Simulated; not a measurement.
# Formation energy of Cd_Al in AlP

Cd on an Al site (Cd_Al) in AlP (F4̄3m), in a supercell of 54 atoms. The energies are r²SCAN results of an electronic-structure code. Formation energies are given with chemical potentials of the pure elements. For Al that is the Al-rich limit. Other conditions shift all charge states alike, by an amount that depends on the compounds of Cd too. Each straight piece belongs to one charge state, whose charge is the slope; dots mark the transition levels.

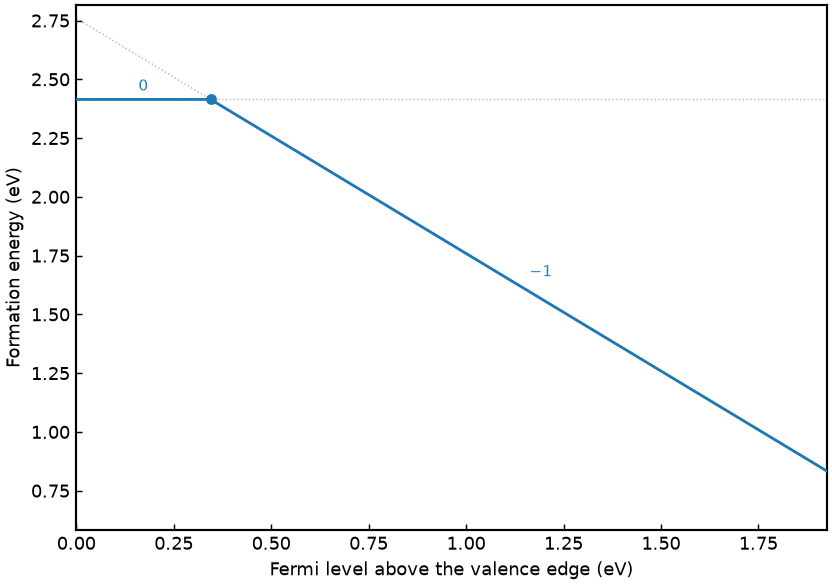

As the Fermi level rises through the gap, the lowest state goes 0 → −1. The transition level is ε(0/−1) = 0.34 eV above the valence edge.

```
charge state  formation energy at the valence edge (eV)  at the conduction edge (eV)
           0                                       2.41                         2.41
          −1                                       2.76                         0.83
```

Charge states from +1 to −1 were run. In charge state +1 carriers would sit in a band of the host, so it is left out. The gap is 1.92 eV in r²SCAN, as a rule still less than the measured one. Cd is taken from the pure element. If one of its compounds is more stable under these conditions, the defect costs more, by the same amount in every charge state.

Unless a measurement is named, the values are calculated.

Measured cost of this study's runs, whether or not they are used above, all on 4 threads of Intel Xeon Platinum 8259CL at 2.50GHz (Skylake/Cascade Lake), shared host:

| run | level | formula | atoms | charge | k-mesh | cutoff | runs | wall time |
| --- | --- | --- | --- | --- | --- | --- | --- | --- |
| relaxation of atoms | r2SCAN | Al26CdP27 | 54 | -1 | 2×2×2 | 500 eV | 1 | 4.9 min |
| relaxation of atoms | r2SCAN, spin-polarised | Al26CdP27 | 54 | 0 | 2×2×2 | 500 eV | 1 | 23 min |
| relaxation of atoms | r2SCAN | Al26CdP27 | 54 | +1 | 2×2×2 | 500 eV | 1 | 6.8 min |
| relaxation of atoms | r2SCAN, spin-polarised | Al26CdP27 | 54 | +1 | 2×2×2 | 500 eV | 1 | 11 min |
| relaxation of atoms | r2SCAN | AlP | 2 | 0 | 6×6×6 | 500 eV | 1 | 2.9 s |
| SCF, from a saved state | r2SCAN | Al26CdP27 | 54 | -1 | 2×2×2 | 500 eV | 1 | 60 s |
| SCF, from a saved state | r2SCAN, spin-polarised | Al26CdP27 | 54 | 0 | 2×2×2 | 500 eV | 3 | 4.9 to 11 min each |
| SCF and fields at the nuclei, from a saved state | r2SCAN, spin-polarised | Al26CdP27 | 54 | 0 | 2×2×2 | 500 eV | 1 | 2.1 min |
| SCF, from a saved state | r2SCAN | Al26CdP27 | 54 | +1 | 2×2×2 | 500 eV | 1 | 74 s |
| SCF and fields at the nuclei, from a saved state | r2SCAN, spin-polarised | Al26CdP27 | 54 | +1 | 2×2×2 | 500 eV | 1 | 1.9 min |
| SCF and bands | r2SCAN | AlP | 2 | 0 | 6×6×6 | 500 eV | 1 | 4.7 s |
| place-levels (post-processing) | r2SCAN | Al26CdP27 | 54 | 0 | – | – | 1 | 0.85 s |

Each time is that of one step. Some steps read the files of earlier runs, which need not all be listed here.
